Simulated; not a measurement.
# C4H6O2: single points with varied inputs

Aim: run C4H6O2 under a spread of inputs, and see what each costs and gives.

Program: an electronic-structure code, Gaussian basis. Level of theory: the settings change from run to run. These are calculated values, not measurements.

### Step 1. The relaxed structure

The geometry comes from an earlier relaxation with PBE0-D4 in a triple-zeta def2 set; it is a stationary point, not always the lowest conformer.

SMILES `CC(=O)CC=O`, 12 atoms, charge 0, spin multiplicity 1.

Atoms are counted from 1 here; the program's logs count them from 0.

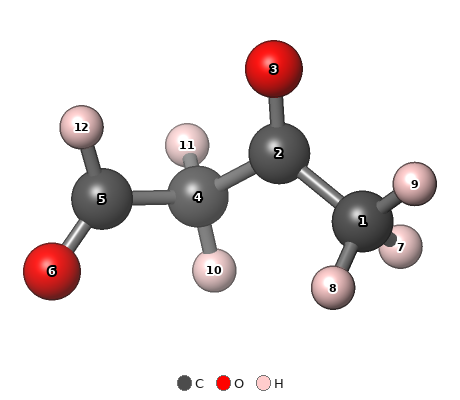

The geometry (carbon dark grey, oxygen red, hydrogen pink); atoms are numbered from 1 in the order of the file.

Coordinates:

```csv
atom,x (Å),y (Å),z (Å)
C1,-0.9313,-1.3406,0.5911
C2,-0.3919,0.0544,0.6884
O3,-0.9455,0.9344,1.2969
C4,0.8976,0.3408,-0.0650
C5,0.6248,1.3392,-1.1648
O6,0.9287,1.1670,-2.3105
H7,-0.2054,-2.0486,1.0022
H8,-1.0703,-1.6103,-0.4605
H9,-1.8745,-1.4201,1.1279
H10,1.3632,-0.5490,-0.4874
H11,1.5797,0.8202,0.6457
H12,0.1020,2.2571,-0.8302
```

### Step 2. B2GP-PLYP/x2c-TZVPPall

Set apart from the defaults: high accuracy.

The input, in.yaml:

```yaml
crystal:
  periodic: [false, false, false]
  atoms:
    - {symbol: C, position_ang: [-0.931288, -1.340602, 0.591078]}
    - {symbol: C, position_ang: [-0.391885, 0.054418, 0.688433]}
    - {symbol: O, position_ang: [-0.945525, 0.934442, 1.296875]}
    - {symbol: C, position_ang: [0.897582, 0.340808, -0.065001]}
    - {symbol: C, position_ang: [0.624787, 1.339243, -1.164823]}
    - {symbol: O, position_ang: [0.928707, 1.167040, -2.310514]}
    - {symbol: H, position_ang: [-0.205430, -2.048566, 1.002233]}
    - {symbol: H, position_ang: [-1.070269, -1.610271, -0.460462]}
    - {symbol: H, position_ang: [-1.874505, -1.420142, 1.127879]}
    - {symbol: H, position_ang: [1.363178, -0.548976, -0.487379]}
    - {symbol: H, position_ang: [1.579689, 0.820174, 0.645749]}
    - {symbol: H, position_ang: [0.101960, 2.257133, -0.830168]}
basis:
  gaussian: {orbitals: x2c-TZVPPall}
hamiltonian: {xc: {name: B2GP-PLYP}}
accuracy: high
```

Run with:

```sh
dft run in.yaml --threads 4 --pin off --events-out ev --progress --plain --max-ram 10444MiB
```

The log of the run:

```text
Functional definition: B2GP-PLYP
  name "B2GP-PLYP"
  cite "Karton, Tarnopolsky, Lamère, Schatz & Martin, J. Phys. Chem. A 112, 12868 (2008) doi:10.1021/jp801805p"
  cite "Becke, Phys. Rev. A 38, 3098 (1988) doi:10.1103/PhysRevA.38.3098"
  cite "Lee, Yang & Parr, Phys. Rev. B 37, 785 (1988) doi:10.1103/PhysRevB.37.785"
  parameter a = 0.65
  parameter c = 0.36
  exchange = (1 - a)*b88_x + a*exact_x
  correlation = (1 - c)*lyp_c + c*(mp2_os + mp2_ss)
4825 factors; integrals over basis functions are off by at most 3.8e-8 eV
mean field evaluation 1: about -8320.5085 eV, gradient 5.6e1 eV
mean field evaluation 2: about -8320.6544 eV, gradient 5.6e1 eV
mean field evaluation 4: about -8326.5239 eV, gradient 9.5e0 eV
mean field evaluation 8: about -8326.7292 eV, gradient 4.2e-1 eV
mean field evaluation 16: about -8326.7301 eV, gradient 1.4e-4 eV
mean field -8326.73014171 eV, -306.0016886473 hartree, gradient 7.5e-8 eV, S^2 0.000000; 0 other end points of the search recorded, 0 dependent functions left out
6 core orbitals not correlated: weight in the atoms' cores, before any rotation towards them, 1.000 or more for the frozen orbitals, at most 0.000 for the correlated occupied ones
reference -8326.73016278 eV, -306.0016894216 hartree; 17, 17 occupied and 247, 247 virtual orbitals, 4825 factors
second order -34.79744881 eV of doubles, -0.00000000 eV of singles
Total energy: -8339.25724435 eV, -306.4620511782 hartree
Relativity: scalar
```

Wall time 14 s (4 threads of Intel Xeon 6975P-C, shared host); peak memory 2.2 GiB.

### Step 3. r2SCAN0/cc-pVDZ

Options: atoms shaken by 0.03 Å, finite nuclei, D3(BJ) dispersion.

The input, in.yaml:

```yaml
crystal:
  periodic: [false, false, false]
  atoms:
    - {symbol: C, position_ang: [-0.928679, -1.340643, 0.601788]}
    - {symbol: C, position_ang: [-0.377229, 0.069435, 0.695277]}
    - {symbol: O, position_ang: [-0.941821, 1.018389, 1.299162]}
    - {symbol: C, position_ang: [0.897250, 0.306495, -0.075600]}
    - {symbol: C, position_ang: [0.646599, 1.361244, -1.167218]}
    - {symbol: O, position_ang: [0.955011, 1.157651, -2.298172]}
    - {symbol: H, position_ang: [-0.234396, -2.076571, 1.005115]}
    - {symbol: H, position_ang: [-1.049540, -1.581284, -0.456226]}
    - {symbol: H, position_ang: [-1.894751, -1.436264, 1.098382]}
    - {symbol: H, position_ang: [1.375769, -0.586366, -0.495595]}
    - {symbol: H, position_ang: [1.587143, 0.793620, 0.633366]}
    - {symbol: H, position_ang: [0.142435, 2.302943, -0.786722]}
basis:
  gaussian: {orbitals: cc-pVDZ, nuclear_model: gaussian}
hamiltonian: {xc: {name: r2SCAN0}, dispersion: d3bj}
output: {forces: true}
```

Same command.

The log of the run, cut to the lines that bear on the results:

```text
Warning: the engine holds no damping parameters fitted to this dispersion correction and functional, so the run takes those fitted to r2scan0 beside the three-body term, which d3bj leaves out (hamiltonian.dispersion, under Limitations)
Functional definition: r2SCAN0
  name "r2SCAN0"
  cite "Bursch, Neugebauer, Ehlert & Grimme, J. Chem. Phys. 156, 134105 (2022) doi:10.1063/5.0086040"
  cite "Furness, Kaplan, Ning, Perdew & Sun, J. Phys. Chem. Lett. 11, 8208 (2020) doi:10.1021/acs.jpclett.0c02405"
  cite "Furness, Kaplan, Ning, Perdew & Sun, J. Phys. Chem. Lett. 11, 9248 (2020) doi:10.1021/acs.jpclett.0c03077"
  parent r2scan
[...]
1039 factors; integrals over basis functions are off by at most 1.1e-3 eV
[...]
mean field -8334.14429459 eV, -306.2741537404 hartree, gradient 3.6e-5 eV, S^2 0.000000; 0 other end points of the search recorded, 0 dependent functions left out
[...]
reference -8334.14430131 eV, -306.2741539872 hartree; 23, 23 occupied and 91, 91 virtual orbitals, 1039 factors
[...]
Atom 1 at    -0.377229     0.069435     0.695277 Å, force    -1.704516     1.929042     1.567201 eV/Å
Atom 2 at    -0.941821     1.018389     1.299162 Å, force     1.707818    -3.018530    -1.883137 eV/Å
Atom 3 at     0.897250     0.306495    -0.075600 Å, force     0.034095     0.913032     0.212439 eV/Å
Atom 4 at     0.646599     1.361244    -1.167218 Å, force    -0.152227    -0.443903     1.022511 eV/Å
Atom 5 at     0.955011     1.157651    -2.298172 Å, force     0.034687     0.324998    -0.645954 eV/Å
Atom 6 at    -0.234396    -2.076571     1.005115 Å, force     0.281654    -0.049500     0.142524 eV/Å
Atom 7 at    -1.049540    -1.581284    -0.456226 Å, force    -0.006801    -0.055896    -0.246859 eV/Å
Atom 8 at    -1.894751    -1.436264     1.098382 Å, force    -0.035371     0.110101     0.117222 eV/Å
Atom 9 at     1.375769    -0.586366    -0.495595 Å, force    -0.221602     0.113509    -0.050139 eV/Å
Atom 10 at     1.587143     0.793620     0.633366 Å, force     0.024723    -0.082178    -0.043591 eV/Å
Atom 11 at     0.142435     2.302943    -0.786722 Å, force     0.279895    -0.508214    -0.303774 eV/Å
Dipole moment:     0.163028    -0.443970     0.173830 e Å
```

It took 1.4 s on 4 threads of Intel Xeon 6975P-C, shared host; peak memory 0.49 GiB.

Largest force 3.946 eV/Å, dipole 2.42 D.

### Step 4. RPBE/pcseg-2

Options: charge -1, multiplicity 2, atoms shaken by 0.15 Å, D3(BJ) dispersion.

The input, in.yaml:

```yaml
crystal:
  periodic: [false, false, false]
  atoms:
    - {symbol: C, position_ang: [-0.947722, -1.142234, 0.535955]}
    - {symbol: C, position_ang: [-0.520514, 0.175552, 0.795919]}
    - {symbol: O, position_ang: [-0.899202, 0.984085, 1.290702]}
    - {symbol: C, position_ang: [0.855592, 0.368172, -0.139028]}
    - {symbol: C, position_ang: [0.810881, 1.061914, -0.943976]}
    - {symbol: O, position_ang: [1.067133, 1.001361, -2.300604]}
    - {symbol: H, position_ang: [-0.445643, -2.234044, 0.891655]}
    - {symbol: H, position_ang: [-0.879789, -1.838297, -0.396639]}
    - {symbol: H, position_ang: [-1.611816, -1.462145, 1.125038]}
    - {symbol: H, position_ang: [1.310450, -0.801306, -0.835036]}
    - {symbol: H, position_ang: [1.775995, 1.082972, 0.484247]}
    - {symbol: H, position_ang: [0.219101, 2.272353, -1.111803]}
basis:
  gaussian: {orbitals: pcseg-2}
total_charge: -1
magnetization: {spin_polarized: true, initial_magnetization: 1}
hamiltonian: {xc: {name: RPBE}, dispersion: d3bj}
output: {forces: true}
```

The command is unchanged.

The log of the run, cut to the lines that bear on the results:

```text
Functional definition: RPBE
  name "RPBE"
  cite "Hammer, Hansen & Nørskov, Phys. Rev. B 59, 7413 (1999) doi:10.1103/PhysRevB.59.7413"
  cite "Perdew, Burke & Ernzerhof, Phys. Rev. Lett. 77, 3865 (1996) doi:10.1103/PhysRevLett.77.3865"
[...]
1260 factors; their error is unknown
[...]
mean field -8329.31432151 eV, -306.0966555035 hartree, gradient 8.9e-5 eV, S^2 0.754128; 3 other end points of the search recorded, 0 dependent functions left out
[...]
reference -8329.31437196 eV, -306.0966573574 hartree; 24, 23 occupied and 240, 241 virtual orbitals, 1260 factors
Total energy: -8330.55484343 eV, -306.1422438433 hartree
Atom 0 at    -0.947722    -1.142234     0.535955 Å, force     3.849547    -4.192858    -4.650553 eV/Å
Atom 1 at    -0.520514     0.175552     0.795919 Å, force    13.866443   -21.797372   -15.973130 eV/Å
Atom 2 at    -0.899202     0.984085     1.290702 Å, force   -11.756048    23.457363    15.536506 eV/Å
Atom 3 at     0.855592     0.368172    -0.139028 Å, force     3.496940   -24.132290    27.067894 eV/Å
Atom 4 at     0.810881     1.061914    -0.943976 Å, force    -4.091428    26.516534   -34.879204 eV/Å
Atom 5 at     1.067133     1.001361    -2.300604 Å, force     0.097987    -0.606833     2.689799 eV/Å
Atom 6 at    -0.445643    -2.234044     0.891655 Å, force     1.768327     1.232018     0.950539 eV/Å
Atom 7 at    -0.879789    -1.838297    -0.396639 Å, force    -0.708659     2.587877     0.282971 eV/Å
Atom 8 at    -1.611816    -1.462145     1.125038 Å, force    -7.066875    -1.631822     4.089526 eV/Å
Atom 9 at     1.310450    -0.801306    -0.835036 Å, force    -0.563514     1.961358     1.821516 eV/Å
Atom 10 at     1.775995     1.082972     0.484247 Å, force    -0.118874    -1.131239     1.118800 eV/Å
Atom 11 at     0.219101     2.272353    -1.111803 Å, force     1.226154    -2.262737     1.945335 eV/Å
Dipole moment:    -0.659982    -0.280351     0.532939 e Å
```

Run time: 4.4 s. Hardware: 4 threads of Intel Xeon 6975P-C, shared host; peak memory 0.49 GiB.

Largest force 44.005 eV/Å, ⟨S²⟩ 0.754.

### Step 5. MP2/aug-cc-pVTZ

Set apart from the defaults: coordinates scaled by 0.96.

The input, in.yaml:

```yaml
crystal:
  periodic: [false, false, false]
  atoms:
    - {symbol: C, position_ang: [-0.894037, -1.286978, 0.567435]}
    - {symbol: C, position_ang: [-0.376209, 0.052241, 0.660896]}
    - {symbol: O, position_ang: [-0.907704, 0.897064, 1.245000]}
    - {symbol: C, position_ang: [0.861679, 0.327175, -0.062401]}
    - {symbol: C, position_ang: [0.599795, 1.285673, -1.118230]}
    - {symbol: O, position_ang: [0.891559, 1.120358, -2.218094]}
    - {symbol: H, position_ang: [-0.197213, -1.966624, 0.962143]}
    - {symbol: H, position_ang: [-1.027458, -1.545861, -0.442043]}
    - {symbol: H, position_ang: [-1.799525, -1.363336, 1.082764]}
    - {symbol: H, position_ang: [1.308651, -0.527017, -0.467883]}
    - {symbol: H, position_ang: [1.516501, 0.787367, 0.619919]}
    - {symbol: H, position_ang: [0.097881, 2.166848, -0.796961]}
basis:
  gaussian: {orbitals: aug-cc-pVTZ}
hamiltonian: {xc: {name: HF}}
correlation: {method: mp2}
output: {forces: true}
```

Launched as before.

The log of the run, cut to the lines that bear on the results:

```text
Functional definition: HF
  name "HF"
  cite "Fock, Z. Phys. 61, 126 (1930) doi:10.1007/BF01340294"
  parent pbe
[...]
2386 factors; integrals over basis functions are off by at most 1.2e-3 eV
[...]
mean field -8293.52964890 eV, -304.7815930408 hartree, gradient 2.9e-6 eV, S^2 0.000000; 0 other end points of the search recorded, 0 dependent functions left out
6 core orbitals not correlated: weight in the atoms' cores, before any rotation towards them, 1.000 or more for the frozen orbitals, at most 0.000 for the correlated occupied ones
reference -8293.52964890 eV, -304.7815930408 hartree; 17, 17 occupied and 391, 391 virtual orbitals, 2386 factors
second order -30.48054904 eV of doubles, -0.00000000 eV of singles
[...]
Total energy: -8324.01019794 eV, -305.9017325575 hartree
Atom 0 at    -0.894037    -1.286978     0.567435 Å, force    -0.301362    -0.733248    -0.058968 eV/Å
[...]
Atom 2 at    -0.907704     0.897064     1.245000 Å, force    -3.033175     4.799499     3.335689 eV/Å
Atom 3 at     0.861679     0.327175    -0.062401 Å, force     0.633620    -0.448580     0.254432 eV/Å
Atom 4 at     0.599795     1.285673    -1.118230 Å, force    -1.234216     1.035729     4.050805 eV/Å
Atom 5 at     0.891559     1.120358    -2.218094 Å, force     1.639472    -0.849995    -6.430337 eV/Å
Atom 6 at    -0.197213    -1.966624     0.962143 Å, force     1.019702    -1.034483     0.570230 eV/Å
Atom 7 at    -1.027458    -1.545861    -0.442043 Å, force    -0.207633    -0.430243    -1.496880 eV/Å
Atom 8 at    -1.799525    -1.363336     1.082764 Å, force    -1.408512    -0.170011     0.781261 eV/Å
Atom 9 at     1.308651    -0.527017    -0.467883 Å, force     0.732859    -1.290018    -0.621069 eV/Å
Atom 10 at     1.516501     0.787367     0.619919 Å, force     0.994374     0.650054     1.011202 eV/Å
Atom 11 at     0.097881     2.166848    -0.796961 Å, force    -0.754635     1.310377     0.509791 eV/Å
Dipole moment:     0.131788    -0.421651     0.239529 e Å
```

Wall time 24 s (4 threads of Intel Xeon 6975P-C, shared host); peak memory 2.4 GiB.

Largest force 6.690 eV/Å, dipole 2.41 D.

### Step 6. wB97M-V/x2c-TZVPPall

The input, in.yaml:

```yaml
crystal:
  periodic: [false, false, false]
  atoms:
    - {symbol: C, position_ang: [-0.931288, -1.340602, 0.591078]}
    - {symbol: C, position_ang: [-0.391885, 0.054418, 0.688433]}
    - {symbol: O, position_ang: [-0.945525, 0.934442, 1.296875]}
    - {symbol: C, position_ang: [0.897582, 0.340808, -0.065001]}
    - {symbol: C, position_ang: [0.624787, 1.339243, -1.164823]}
    - {symbol: O, position_ang: [0.928707, 1.167040, -2.310514]}
    - {symbol: H, position_ang: [-0.205430, -2.048566, 1.002233]}
    - {symbol: H, position_ang: [-1.070269, -1.610271, -0.460462]}
    - {symbol: H, position_ang: [-1.874505, -1.420142, 1.127879]}
    - {symbol: H, position_ang: [1.363178, -0.548976, -0.487379]}
    - {symbol: H, position_ang: [1.579689, 0.820174, 0.645749]}
    - {symbol: H, position_ang: [0.101960, 2.257133, -0.830168]}
basis:
  gaussian: {orbitals: x2c-TZVPPall}
hamiltonian: {xc: {name: wB97M-V}}
output: {forces: true}
```

The command is unchanged.

The log of the run, cut to the lines that bear on the results:

```text
Functional definition: wB97M-V
  name "wB97M-V"
  cite "Mardirossian & Head-Gordon, J. Chem. Phys. 144, 214110 (2016) doi:10.1063/1.4952647"
  cite "Becke, J. Chem. Phys. 107, 8554 (1997) doi:10.1063/1.475007"
  cite "Vydrov & Van Voorhis, J. Chem. Phys. 133, 244103 (2010) doi:10.1063/1.3521275"
  # Of w^i u^j: cxij and so on, Table III.
[...]
  gx(w, u) = 1 - cx + cx01*u + cx10*w
  gss(w, u) = css00 + css04*u^4 + css10*w + css20*w^2 + css43*w^4*u^3
  gos(w, u) = cos00 + cos10*w + (cos20 + cos21*u)*w^2 + (cos60 + cos61*u)*w^6
[...]
      + integral(e_c_pw_mod_opposite_spin*gos(b97_w_opposite, b97_u_opposite)) + vv10(b, c)
1376 factors; their error is unknown
336 factors; integrals over basis functions are off by at most 9.2e-6 eV
[...]
Atom 2 at    -0.945525     0.934442     1.296875 Å, force    -0.048498     0.094350     0.057485 eV/Å
Atom 3 at     0.897582     0.340808    -0.065001 Å, force     0.199935    -0.038260     0.082287 eV/Å
Atom 4 at     0.624787     1.339243    -1.164823 Å, force    -0.128064     0.177075     0.124185 eV/Å
Atom 5 at     0.928707     1.167040    -2.310514 Å, force     0.040352    -0.021890    -0.130230 eV/Å
Atom 6 at    -0.205430    -2.048566     1.002233 Å, force    -0.056489     0.068448    -0.027169 eV/Å
Atom 7 at    -1.070269    -1.610271    -0.460462 Å, force     0.009127     0.036157     0.084983 eV/Å
Atom 8 at    -1.874505    -1.420142     1.127879 Å, force     0.073495     0.007805    -0.042462 eV/Å
Atom 9 at     1.363178    -0.548976    -0.487379 Å, force    -0.045870     0.060173     0.029325 eV/Å
Atom 10 at     1.579689     0.820174     0.645749 Å, force    -0.046313    -0.050309    -0.061782 eV/Å
Atom 11 at     0.101960     2.257133    -0.830168 Å, force     0.048444    -0.078069    -0.057533 eV/Å
Dipole moment:     0.133910    -0.446878     0.253599 e Å
```

It took 5.5 s on 4 threads of Intel Xeon 6975P-C, shared host; peak memory 0.98 GiB.

Largest force 0.251 eV/Å, dipole 2.55 D.

### Step 7. CAM-B3LYP/def2-SVPD

Options: multiplicity 3, atoms shaken by 0.08 Å, D3(BJ) with three-body dispersion, high accuracy.

The input, in.yaml:

```yaml
crystal:
  periodic: [false, false, false]
  atoms:
    - {symbol: C, position_ang: [-0.956545, -1.288799, 0.585042]}
    - {symbol: C, position_ang: [-0.434773, -0.024850, 0.576597]}
    - {symbol: O, position_ang: [-0.931331, 1.002901, 1.258871]}
    - {symbol: C, position_ang: [0.843202, 0.137715, 0.064077]}
    - {symbol: C, position_ang: [0.604038, 1.250582, -1.241673]}
    - {symbol: O, position_ang: [0.885250, 1.368184, -2.214216]}
    - {symbol: H, position_ang: [-0.132396, -1.999307, 0.997155]}
    - {symbol: H, position_ang: [-1.005769, -1.646566, -0.417676]}
    - {symbol: H, position_ang: [-1.795116, -1.278608, 1.162421]}
    - {symbol: H, position_ang: [1.489453, -0.409196, -0.364074]}
    - {symbol: H, position_ang: [1.436543, 0.913080, 0.665942]}
    - {symbol: H, position_ang: [-0.031304, 2.223892, -0.890680]}
basis:
  gaussian: {orbitals: def2-SVPD}
magnetization: {spin_polarized: true, initial_magnetization: 2}
hamiltonian: {xc: {name: CAM-B3LYP}, dispersion: d3bjatm}
accuracy: high
output: {forces: true}
```

Same command.

The log of the run, cut to the lines that bear on the results:

```text
Functional definition: CAM-B3LYP
  name "CAM-B3LYP"
  cite "Yanai, Tew & Handy, Chem. Phys. Lett. 393, 51 (2004) doi:10.1016/j.cplett.2004.06.011"
  cite "Iikura, Tsuneda, Yanai & Hirao, J. Chem. Phys. 115, 3540 (2001) doi:10.1063/1.1383587"
  cite "Becke, Phys. Rev. A 38, 3098 (1988) doi:10.1103/PhysRevA.38.3098"
  cite "Lee, Yang & Parr, Phys. Rev. B 37, 785 (1988) doi:10.1103/PhysRevB.37.785"
  cite "Vosko, Wilk & Nusair, Can. J. Phys. 58, 1200 (1980) doi:10.1139/p80-159"
[...]
  # Exact exchange under (alpha + beta erf(omega r))/r, Becke's under what is left of 1/r.
[...]
3522 factors; integrals over basis functions are off by at most 3.2e-9 eV
681 factors; integrals over basis functions are off by at most 2.2e-9 eV
[...]
mean field -8321.81818105 eV, -305.8211774228 hartree, gradient 1.5e-8 eV, S^2 2.009418; 2 other end points of the search recorded, 0 dependent functions left out
[...]
Atom 2 at    -0.931331     1.002901     1.258871 Å, force    -0.132763    -0.172544     0.342044 eV/Å
Atom 3 at     0.843202     0.137715     0.064077 Å, force    -0.919751    10.120647     0.241436 eV/Å
Atom 4 at     0.604038     1.250582    -1.241673 Å, force    -9.122974     0.416248    27.432136 eV/Å
Atom 5 at     0.885250     1.368184    -2.214216 Å, force     9.140814     0.576064   -27.442778 eV/Å
Atom 6 at    -0.132396    -1.999307     0.997155 Å, force    -1.370826     0.485968     0.079877 eV/Å
Atom 7 at    -1.005769    -1.646566    -0.417676 Å, force    -1.000395    -0.612095    -1.179305 eV/Å
Atom 8 at    -1.795116    -1.278608     1.162421 Å, force    -3.003935    -0.926720     1.414938 eV/Å
Atom 9 at     1.489453    -0.409196    -0.364074 Å, force     4.409663    -6.096559    -2.611932 eV/Å
Atom 10 at     1.436543     0.913080     0.665942 Å, force    -0.404176    -0.950866    -0.300539 eV/Å
Atom 11 at    -0.031304     2.223892    -0.890680 Å, force     0.024136    -1.427750     1.320610 eV/Å
Dipole moment:     0.126332    -0.354592     0.069922 e Å
```

Wall time 10 s (4 threads of Intel Xeon 6975P-C, shared host); peak memory 1.3 GiB.

Largest force 28.931 eV/Å, dipole 1.84 D, ⟨S²⟩ 2.009.

[end of part 1 of 2]
